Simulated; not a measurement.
# Foreign atoms in LiF: formation energies and levels

Foreign atoms in LiF (Fm3̄m): Br on an F site (Br_F); As on an F site (As_F); Se on an F site (Se_F); Te on an F site (Te_F); Cl on an F site (Cl_F); S on an F site (S_F). All were run with PBEsol. Each line is the lowest formation energy of one defect, its slope the charge, its dots the transition levels. Chemical potentials are those of the pure elements.

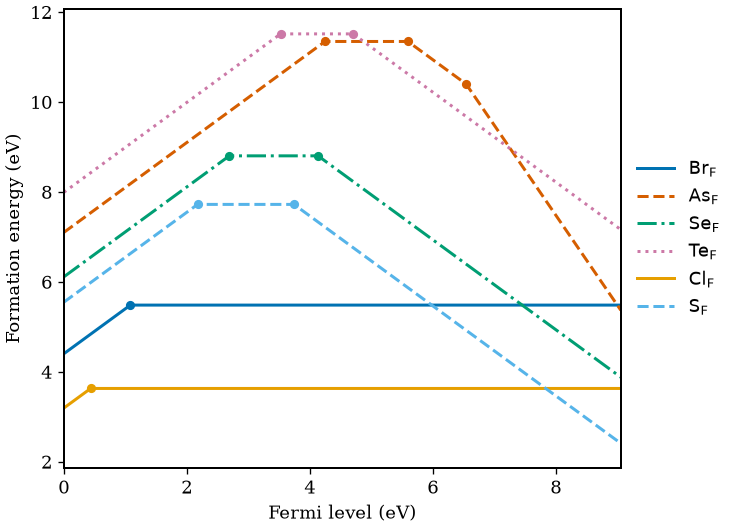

Br_F and Cl_F are donors with their level in the gap; Br_F has the shallowest, 7.97 eV below the conduction edge. As_F, Se_F, Te_F and S_F can act either way, depending on the Fermi level.

| defect | charge states | transition levels above the valence edge (eV) |
| --- | --- | --- |
| Br_F | +1 to 0 | +1/0 at 1.08 |
| As_F | +1 to −2 | +1/0 at 4.25, 0/−1 at 5.60 and −1/−2 at 6.54 |
| Se_F | +1 to −1 | +1/0 at 2.69 and 0/−1 at 4.13 |
| Te_F | +1 to −1 | +1/0 at 3.53 and 0/−1 at 4.70 |
| Cl_F | +1 to 0 | +1/0 at 0.44 |
| S_F | +1 to −1 | +1/0 at 2.18 and 0/−1 at 3.74 |

Charged states carry finite-size corrections of up to 1.10 eV. PBEsol gives a gap of 9.06 eV, probably less than the measured one, and it can misplace deep levels by an eV or more. Compounds of the foreign elements can set lower chemical potentials, which raises each defect's energy by an amount of its own and leaves its levels alone; so compare slopes and levels rather than heights.

Unless a measurement is named, the values are calculated.

Measured cost of this study's runs, whether or not they are used above, on shared hosts:

| run | level | formula | atoms | charge | k-mesh | cutoff | hardware | runs | wall time |
| --- | --- | --- | --- | --- | --- | --- | --- | --- | --- |
| relaxation of atoms | PBEsol, spin-polarised | various | 54 | -1 to +1 | 1×1×1 | 420 eV | 4 threads of Arm Neoverse V1 | 10 | 37 s to 4.3 min each |
| relaxation of atoms | PBEsol | various | 54 | -1 to +1 | 1×1×1 | 420 eV | 4 threads of Arm Neoverse V1 | 8 | 17 to 97 s each |
| SCF and bands | PBEsol | LiF | 2 | 0 | 3×3×3 to 6×6×6 | 420 eV | 4 threads of Arm Neoverse V1 | 9 | 0.51 to 0.71 s each |
| SCF and fields at the nuclei, from a saved state | PBEsol, spin-polarised | various | 54 | -1 to +1 | 2×2×2 | 420 eV | 4 threads of Arm Neoverse V1 | 10 | 58 to 76 s each |
| SCF, from a saved state | PBEsol | various | 54 | -1 to +1 | 2×2×2 | 420 eV | 4 threads of Arm Neoverse V1 | 12 | 22 to 32 s each |
| place-levels (post-processing) | PBEsol | various | 54 | 0 | – | – | 4 threads of Arm Neoverse V1 | 5 | 0.33 to 0.47 s each |
| relaxation of atoms | PBEsol | Li27AsF26 | 54 | -2 to 0 | 1×1×1 | 420 eV | 4 threads of Arm Neoverse V2 | 2 | 38 to 44 s each |
| relaxation of atoms | PBEsol, spin-polarised | Li27AsF26 | 54 | -1 to +1 | 1×1×1 | 420 eV | 4 threads of Arm Neoverse V2 | 4 | 35 to 78 s each |
| SCF and bands | PBEsol | LiF | 2 | 0 | 3×3×3 to 6×6×6 | 420 eV | 4 threads of Arm Neoverse V2 | 2 | 0.49 to 0.55 s each |
| SCF, from a saved state | PBEsol | Li27AsF26 | 54 | -2 to 0 | 2×2×2 | 420 eV | 4 threads of Arm Neoverse V2 | 6 | 21 to 28 s each |
| SCF and fields at the nuclei, from a saved state | PBEsol, spin-polarised | Li27AsF26 | 54 | -1 to +1 | 2×2×2 | 420 eV | 4 threads of Arm Neoverse V2 | 4 | 51 to 68 s each |
| place-levels (post-processing) | PBEsol | Li27AsF26 | 54 | 0 | – | – | 4 threads of Arm Neoverse V2 | 1 | 0.51 s |
| SCF, from a saved state | PBEsol, spin-polarised | Li27SeF26; Li27TeF26; Li27SF26 | 54 | 0 | 2×2×2 | 420 eV | 4 threads of Arm Neoverse V1 | 9 | 58 s to 1.9 min each |

Each time is that of one step. Some steps read the files of earlier runs, which need not all be listed here.
